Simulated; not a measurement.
# TlBr: from ε₂ to the dielectric constant ε∞

TlBr (space group Pm3̄m, No. 221); a = 3.980 Å. The program computed the response with r²SCAN, from independent transitions between the bands, on a mesh of 8 × 8 × 8 k-points with the bands interpolated in between, with Gaussian lines of 0.17 eV full width.

All transitions between bands add to the electrons' share of the dielectric constant, ε∞, each weighted by the inverse of its energy.

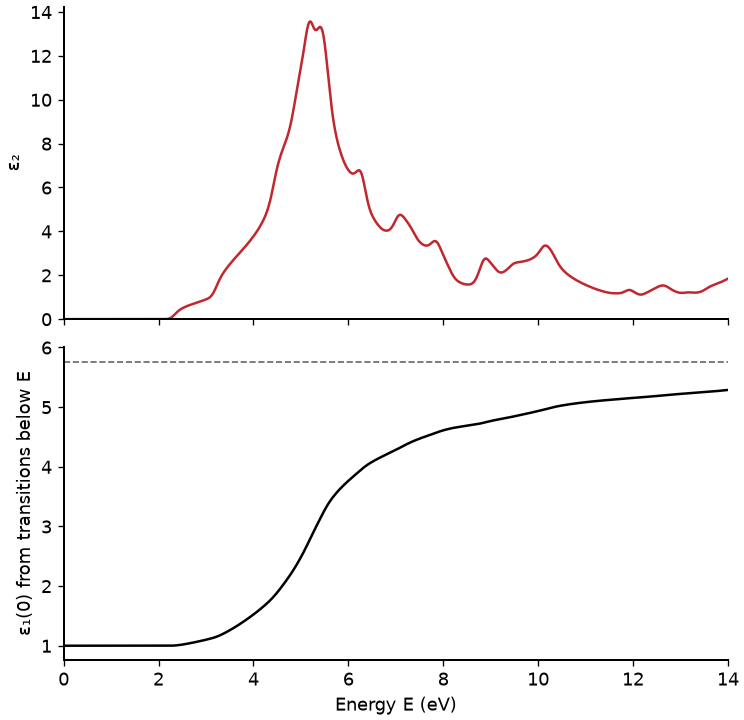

The lower curve adds up the transitions by ε₁(0) = 1 + (2/π) ∫ ε₂(E)/E dE, from zero to the energy on the axis. The dashed line marks where the run's own curve of ε₁ starts, 5.76. Half of what exceeds 1 is reached at 5.6 eV; transitions above 8 eV add 1.15. The integral ends at 5.29; the missing 0.48 belongs to transitions beyond the plot. Weighted with E instead of 1/E, the same integral counts electrons: up to 14 eV it comes to 8.2 electrons for each TlBr.

Without local fields ε∞ as a rule comes out larger than with them. The attraction between electron and hole is left out; it would move strength to lower energies. Two errors of the gap work against each other: r²SCAN as a rule makes it too small, and leaving out spin–orbit coupling, which is sizeable for Tl, as a rule makes it too large.

Run time: 20 s on 4 threads of Intel Xeon at 2.50GHz (Skylake/Cascade Lake), shared host (SCF, optical response and bands, r2SCAN, TlBr, 2 atoms, k-mesh 6×6×6, cutoff 500 eV, dense mesh 8×8×8).
